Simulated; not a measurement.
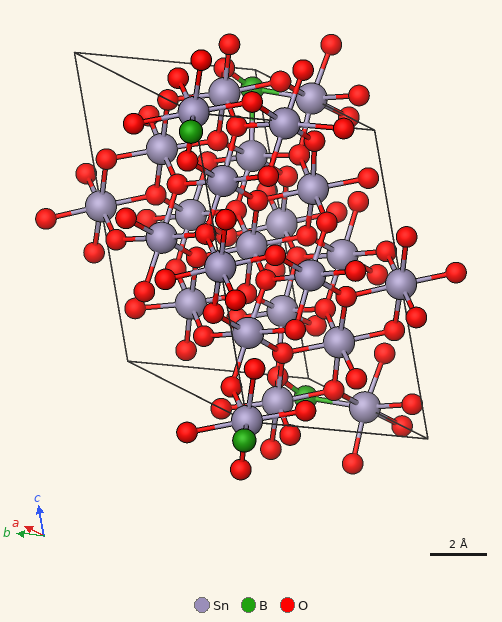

Fig. 1: The structure as given in the input (ball-and-stick view of the cell of the calculation, seen at an oblique angle; bonded neighbours outside the cell are drawn too). An atom can appear more than once, as a periodic image. Near neighbours in the periodic cell (some may lie outside the picture): Sn has 1 B at 2.16 to 2.44 Å and 5 O at 2.01 to 2.23 Å; Sn has 6 O at 2.00 to 2.39 Å; B has 1 O at 1.48 Å and 3 Sn at 2.16 to 2.44 Å; O has 3 Sn at 2.00 to 2.23 Å; O has 1 B at 1.48 Å and 3 Sn at 2.18 to 2.39 Å.

Single-point calculation, with input and output: Sn16BO31 (part 1 of 3)

The run: single-point calculation of Sn16BO31 (defect cell, 48 atoms in the cell). Method and program: DFT PBE, scalar-relativistic, plane waves, PAW, spin-polarised.

The structure derives from an entry of the Crystallography Open Database.

Input file
```yaml
crystal:
  lattice:
    - [-4.738, -4.738, 3.1865]
    - [-4.738, 4.738, 3.1865]
    - [-9.476, 0.0, -6.373]
  atoms:
    - { symbol: Sn, position: [0.0155774712, -0.0094915394, -5.62932e-05], spin: 0.2 }
    - { symbol: Sn, position: [0.2560345102, 0.2472335795, 0.7460716562] }
    - { symbol: Sn, position: [0.4833150413, 0.5129576702, -0.0032492608] }
    - { symbol: Sn, position: [0.5032067017, 0.495746469, 0.498423411] }
    - { symbol: Sn, position: [0.7528088719, 0.7413710395, 0.2496882518] }
    - { symbol: Sn, position: [0.7436911041, 0.7591546379, 0.7509066954] }
    - { symbol: Sn, position: [-0.0030464599, 0.0026249854, 0.5021502253] }
    - { symbol: Sn, position: [0.2426492496, 0.2573254489, 0.251374569] }
    - { symbol: Sn, position: [0.7493248914, 0.256882451, 0.7554240079], spin: 0.2 }
    - { symbol: Sn, position: [-0.0007397689, 0.5032300565, 0.5018133558] }
    - { symbol: Sn, position: [0.2476660706, 0.7509102654, 0.7447974371] }
    - { symbol: Sn, position: [0.2501131549, 0.7540901555, 0.2523999557] }
    - { symbol: Sn, position: [0.507016419, 0.0128026759, 0.0026375435], spin: 0.2 }
    - { symbol: Sn, position: [0.498938962, -0.0036639208, 0.4980868829] }
    - { symbol: Sn, position: [0.7518919812, 0.2325401591, 0.2541945811] }
    - { symbol: Sn, position: [0.006645411, 0.4942358754, -0.006705533] }
    - { symbol: B, position: [0.7626714532, 0.1795049249, 0.975411262], spin: 0.09 }
    - { symbol: O, position: [0.0180576902, 0.3468444631, 0.6781861526] }
    - { symbol: O, position: [0.2548163403, 0.6151835613, 0.9283024028] }
    - { symbol: O, position: [0.2663125251, 0.5927660118, 0.4293391736] }
    - { symbol: O, position: [0.5135961298, 0.8459754431, 0.1850215867] }
    - { symbol: O, position: [0.5123224415, 0.8471311252, 0.6767633286] }
    - { symbol: O, position: [0.7601479486, 0.0941748653, 0.4350572791] }
    - { symbol: O, position: [0.0012677913, 0.3430008097, 0.1751796888] }
    - { symbol: O, position: [0.6335106158, 0.5048298051, 0.8145165544], spin: 0.06 }
    - { symbol: O, position: [0.9051791519, 0.7384999344, 0.5720679353] }
    - { symbol: O, position: [0.1583711517, 0.9852091669, 0.8145764924] }
    - { symbol: O, position: [0.1539593598, 0.9896194242, 0.3220430787] }
    - { symbol: O, position: [0.3740297886, 0.2527843221, 0.0703814958] }
    - { symbol: O, position: [0.4063128536, 0.2346855512, 0.5657973479] }
    - { symbol: O, position: [0.6568783583, 0.4771448526, 0.3159516465] }
    - { symbol: O, position: [0.9013556529, 0.7217725883, 0.0701705045] }
    - { symbol: O, position: [0.4917030867, 0.1458956754, 0.8155767031] }
    - { symbol: O, position: [0.7352274042, 0.4064885768, 0.5732111721] }
    - { symbol: O, position: [0.9817506939, 0.6539361861, 0.8182999833] }
    - { symbol: O, position: [0.9909039967, 0.6460128704, 0.3195750567] }
    - { symbol: O, position: [0.2460611644, 0.9036230913, 0.0696672635] }
    - { symbol: O, position: [0.2346706869, 0.9075912339, 0.5667536874] }
    - { symbol: O, position: [0.4833237423, 0.1556457387, 0.3181639994] }
    - { symbol: O, position: [0.735792775, 0.3339152547, 0.0384351258] }
    - { symbol: O, position: [0.846877243, 0.0175241355, 0.6834082828] }
    - { symbol: O, position: [0.0873512353, 0.268215776, 0.4286970279] }
    - { symbol: O, position: [0.3433927782, 0.5160205764, 0.675731938] }
    - { symbol: O, position: [0.3512925215, 0.5176947228, 0.1801962896] }
    - { symbol: O, position: [0.6036364052, 0.7629182, 0.9370190086] }
    - { symbol: O, position: [0.5961752987, 0.7592445435, 0.4287405339] }
    - { symbol: O, position: [0.8598503084, -0.0071615882, 0.1986763915] }
    - { symbol: O, position: [0.1281480164, 0.2702024208, 0.9245406893] }
magnetization:
  spin_polarized: true
basis:
  ecutwfc: 420
  fft_grid_basis: typed
kpoints:
  mp_grid: { grid: [2, 2, 1] }
hamiltonian:
  xc: pbe
  pseudopotentials: { kind: paw }
scf:
  occupations: { method: gaussian, width: 0.05 }
output:
  forces: true
  stress: false
  eigenvalues: true
  bader: true
  write_density: true
  volumetric_format: npy
  populations: true
```

Hardware: 4 threads of Intel Xeon (Sapphire Rapids), 64 GiB of memory available, shared host.

Run as:
```bash
dft run input.yaml --threads 4 --pin off --max-ram 10240MiB --backend cpu --events-out ev --progress --plain --runs-dir out
```

What the program printed
```
Engine: dft, x86_64-unknown-linux-gnu
Pseudopotentials: kind: paw
Pseudopotential: Sn, paw, valence charge 14, recommended cutoff 420 eV (normal), Sn.paw
Pseudopotential: B, paw, valence charge 3, recommended cutoff 420 eV (normal), B.paw
Pseudopotential: O, paw, valence charge 6, recommended cutoff 420 eV (normal), O.paw
Functional definition: PBE
  parameter kappa = 0.804
  parameter beta = 0.06672455060314922
  exchange = pbe_x(kappa = kappa, mu = beta*pi^2/3)
  correlation = pbe_c(beta = beta)
Crystal: 48 atoms, lattice volume = 572.261 Å³
Basis set: ecut = 420 eV, 11203 PW (Γ), exchange–correlation on 100×100×160 points (8 copies of the dense FFT grid, shifted against one another)
Bands: 255, of which v1, the nominal top of the filled ones, is band 207 counted from 1 (206 counted from 0)
Symmetry: 1 space group operations
Space group: P1 (ITA 1), of the structure as read, at distance tolerance 8.3e-5 Å
Magnetic group: BNS 1.1 (UNI 1), of the structure as read, at distance tolerance 8.3e-5 Å
k-points: 4
Non-local potential: Sn, projectors of the file, l = 0: 2, l = 1: 2, l = 2: 2, l = 3: 2
Non-local potential: B, projectors of the file, l = 0: 2, l = 1: 2, l = 2: 1
Non-local potential: O, projectors of the file, l = 0: 2, l = 1: 2, l = 2: 1
PAW form: soft (Blöchl's): semilocal exchange-correlation on the pseudo side does not see the compensation charge
PAW one-centre angular grid: Sn, 590 points (default); XC on 64 Gauss nodes
PAW one-centre angular grid: B, 110 points (default); XC on 64 Gauss nodes
PAW one-centre angular grid: O, 110 points (default); XC on 64 Gauss nodes
Initial density: superposition of atomic densities (chi_scale 0.1, normalization cell, long waves kept (reshape's long-wave potential 0.49 eV rms))
Starting moments: Σ|m| = 0.75 μB on 5 of 48 sites
Initial wavefunctions: pseudopotential atomic-orbital guess
Functional: x = pbe(κ = 0.804, μ = 0.2195149727645171), c = pbe(β = 0.06672455060314922)
SCF iter   1: F=—  HF=-114137.317227 eV  |F-HF|=—  |Δ(HF+E_count)|=         —  Δρ=4.43e-2 (↑4.34e-2 ↓4.43e-2)  dr2=4.03e1  dr2_m=9.48e-2  M=0.528 μB ∫|m|=0.539 μB  β_m=0.30  ethr=3.10e-3  ⟨swp⟩=5.4  Hψ=7795  notcnv=0  defer=161
preconditioner: auto → Kerker (q_TF=auto, 2.584 Å⁻¹)  [metal: Δε(μ)=0.036 eV  Ē_g=19.759 eV  σ=0.050 eV  W_gap=0.37  n_scr=150 (ndim 8)  ℏωp=31.5 eV  f_vac=0.000  D(μ)=14.76/eV (n_scr^D=92)]
spin=Collinear: Kerker preconditioning applied to the charge; magnetization (m = ρ↑ − ρ↓) channel mixes plain (no charge-response kernel on spin).
SCF iter   2: F=—  HF=-114131.978032 eV  |F-HF|=—  |Δ(HF+E_count)|=    5.34e0  Δρ=3.05e-2 (↑3.04e-2 ↓3.05e-2)  dr2=2.12e1  dr2_m=7.43e-2  M=0.848 μB ∫|m|=0.857 μB  β_m=0.30  ethr=3.10e-3  ⟨swp⟩=2.0  Hψ=2402  notcnv=0  defer=334
preconditioner: auto → Resta (q_TF=auto, 2.584 Å⁻¹)  ε∞=3.6  [insulator: Δε(μ)=0.063 eV  Ē_g=19.679 eV  σ=0.050 eV  W_gap=0.62  n_scr=150 (ndim 8)  ℏωp=31.5 eV  f_vac=0.000  D(μ)=6.88/eV (n_scr^D=32)  ε∞_Penn≈3.6]
spin=Collinear: Resta preconditioning applied to the charge; magnetization (m = ρ↑ − ρ↓) channel mixes plain (no charge-response kernel on spin).
SCF iter   3: F=—  HF=-114127.034887 eV  |F-HF|=—  |Δ(HF+E_count)|=    4.94e0  Δρ=1.19e-2 (↑1.12e-2 ↓1.19e-2)  dr2=2.77e0  dr2_m=4.97e-2  M=0.982 μB ∫|m|=1.004 μB  β_m=0.30  ethr=3.10e-3  ⟨swp⟩=3.0  Hψ=4171  notcnv=0  defer=336
SCF iter   4: F=—  HF=-114126.602232 eV  |F-HF|=—  |Δ(HF+E_count)|=   4.33e-1  Δρ=4.81e-3 (↑4.50e-3 ↓4.81e-3)  dr2=3.71e-1  dr2_m=1.74e-2  M=0.886 μB ∫|m|=0.907 μB  β_m=0.30  ethr=6.71e-4  ⟨swp⟩=3.1  Hψ=3673  notcnv=0  defer=333
SCF iter   5: F=—  HF=-114126.645058 eV  |F-HF|=—  |Δ(HF+E_count)|=   4.28e-2  Δρ=3.07e-3 (↑3.07e-3 ↓2.79e-3)  dr2=1.36e-1  dr2_m=1.75e-2  M=0.993 μB ∫|m|=1.023 μB  β_m=0.30  ethr=8.97e-5  ⟨swp⟩=2.0  Hψ=2416  notcnv=0  defer=333
SCF iter   6: F=—  HF=-114126.692758 eV  |F-HF|=—  |Δ(HF+E_count)|=   4.77e-2  Δρ=2.04e-3 (↑2.04e-3 ↓1.73e-3)  dr2=2.69e-2  dr2_m=8.70e-3  M=0.982 μB ∫|m|=1.016 μB  β_m=0.30  ethr=3.29e-5  ⟨swp⟩=2.1  Hψ=2514  notcnv=0  defer=333
SCF iter   7: F=—  HF=-114126.711258 eV  |F-HF|=—  |Δ(HF+E_count)|=   1.85e-2  Δρ=1.39e-3 (↑1.39e-3 ↓9.78e-4)  dr2=9.64e-3  dr2_m=6.25e-3  M=0.996 μB ∫|m|=1.041 μB  β_m=0.30  ethr=6.51e-6  ⟨swp⟩=2.0  Hψ=2766  notcnv=0  defer=333
SCF iter   8: F=—  HF=-114126.717728 eV  |F-HF|=—  |Δ(HF+E_count)|=   6.47e-3  Δρ=8.22e-4 (↑8.22e-4 ↓7.90e-4)  dr2=5.18e-4  dr2_m=3.24e-3  M=0.995 μB ∫|m|=1.044 μB  β_m=0.30  ethr=2.33e-6  ⟨swp⟩=2.0  Hψ=2625  notcnv=0  defer=333
SCF iter   9: F=—  HF=-114126.721030 eV  |F-HF|=—  |Δ(HF+E_count)|=   3.30e-3  Δρ=6.52e-4 (↑6.52e-4 ↓6.03e-4)  dr2=1.98e-4  dr2_m=2.00e-3  M=0.998 μB ∫|m|=1.053 μB  β_m=0.30  ethr=1.25e-7  ⟨swp⟩=2.0  Hψ=3316  notcnv=0  defer=333
Mixer restart at iter 9: flushing history
spin-set hold released at iteration 9 (site moments contracting): the magnetisation degrees of freedom join the quasi-Newton model from the next iteration; the mixer history was flushed
SCF iter  10: F=—  HF=-114126.723003 eV  |F-HF|=—  |Δ(HF+E_count)|=   1.97e-3  Δρ=5.26e-4 (↑5.26e-4 ↓4.57e-4)  dr2=1.68e-4  dr2_m=1.23e-3  M=0.999 μB ∫|m|=1.060 μB  β_m=0.64  ethr=4.80e-8  ⟨swp⟩=2.8  Hψ=2874  notcnv=0  defer=333
SCF iter  11: F=—  HF=-114126.726191 eV  |F-HF|=—  |Δ(HF+E_count)|=   3.19e-3  Δρ=7.14e-5 (↑5.16e-5 ↓7.14e-5)  dr2=8.22e-5  dr2_m=9.86e-6  M=1.005 μB ∫|m|=1.082 μB  β_m=0.64  ethr=4.06e-8  ⟨swp⟩=3.0  Hψ=4207  notcnv=0  defer=333
SCF iter  12: F=—  HF=-114126.726783 eV  |F-HF|=—  |Δ(HF+E_count)|=   5.92e-4  Δρ=3.30e-5 (↑3.30e-5 ↓3.02e-5)  dr2=6.19e-6  dr2_m=3.87e-6  M=1.005 μB ∫|m|=1.083 μB  β_m=0.81  ethr=1.99e-8  ⟨swp⟩=2.0  Hψ=2810  notcnv=0  defer=333
SCF iter  13: F=—  HF=-114126.726792 eV  |F-HF|=—  |Δ(HF+E_count)|=   9.02e-6  Δρ=1.98e-5 (↑1.93e-5 ↓1.98e-5)  dr2=6.28e-6  dr2_m=3.59e-7  M=1.005 μB ∫|m|=1.084 μB  β_m=0.68  ethr=1.50e-9  ⟨swp⟩=2.9  Hψ=3169  notcnv=0  defer=333
SCF iter  14: F=—  HF=-114126.726791 eV  |F-HF|=—  |Δ(HF+E_count)|=   4.57e-7  Δρ=5.55e-6 (↑5.55e-6 ↓4.08e-6)  dr2=5.55e-7  dr2_m=6.12e-8  M=1.005 μB ∫|m|=1.084 μB  β_m=0.76  ethr=1.50e-9  ⟨swp⟩=2.0  Hψ=2690  notcnv=0  defer=333
SCF iter  15: F=—  HF=-114126.726792 eV  |F-HF|=—  |Δ(HF+E_count)|=   1.55e-7  Δρ=2.22e-6 (↑1.75e-6 ↓2.22e-6)  dr2=6.06e-8  dr2_m=6.75e-9  M=1.005 μB ∫|m|=1.084 μB  β_m=0.77  ethr=2.42e-11  ⟨swp⟩=13.1  Hψ=12579  notcnv=0
SCF iter  16: F=—  HF=-114126.726792 eV  |F-HF|=—  |Δ(HF+E_count)|=   2.80e-8  Δρ=1.17e-6 (↑1.17e-6 ↓1.02e-6)  dr2=2.04e-8  dr2_m=1.72e-9  M=1.005 μB ∫|m|=1.084 μB  β_m=0.74  ethr=1.47e-11  ⟨swp⟩=4.0  Hψ=4978  notcnv=0
SCF iter  17: F=-114126.726792 eV  HF=-114126.726792 eV  |F-HF|=1.89e-10  |Δ(HF+E_count)|=   4.86e-9  Δρ=3.92e-7 (↑3.92e-7 ↓3.33e-7)  dr2=2.47e-9  dr2_m=2.82e-10  M=1.005 μB ∫|m|=1.084 μB  ethr=4.94e-12  ⟨swp⟩=3.0  Hψ=4481  notcnv=0
SCF 1 converged in 17 iterations: F = -114126.726792 eV  dr2 = 2.47e-9
  greatest PAW one-centre occupation: 0.996 electrons in one spin orbital (limit 2), on the Sn atom at site 6 (counted from 0), in its partial waves of l = 2
```

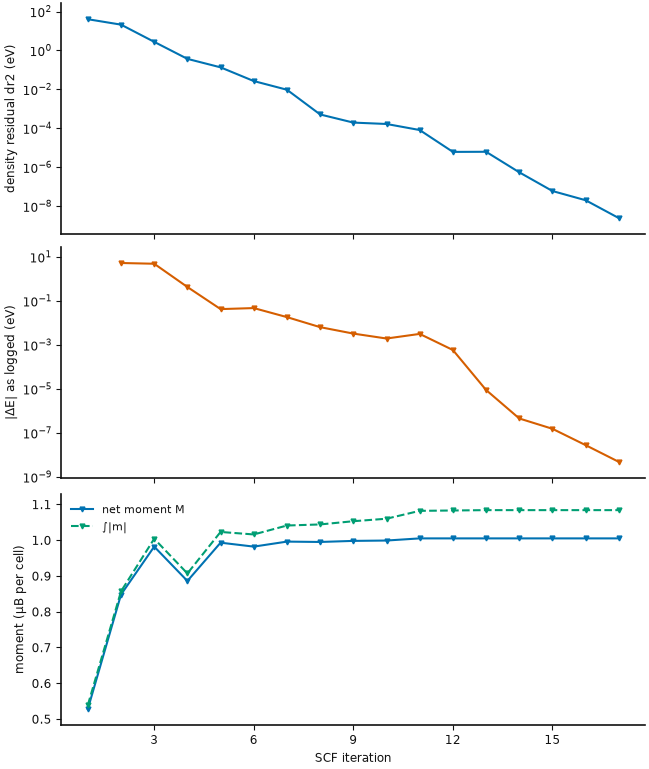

Fig. 2: Convergence of the self-consistent field: density residual dr2, size of the energy change and magnetic moment against the SCF iteration. The residual falls almost steadily, with no more than small rises. The net moment goes from 0.5 to 1.0 μB per cell.

```
SCF converged after 17 iterations
Magnetization: 1.0050 μB (207.0025 up, 205.9975 down)
Absolute magnetization: 1.0882 μB (∫|ρ↑−ρ↓|, with the PAW one-centre terms)
Spin contamination: 0.0050 ħ² per cell (⟨S²⟩ above its minimum at these occupations)
```

Cost: the run behind this (48 atoms in its input) took 2.5 min of wall time on 4 threads of Intel Xeon Platinum 8488C (Sapphire Rapids). The machine was shared, and the program was a development build.
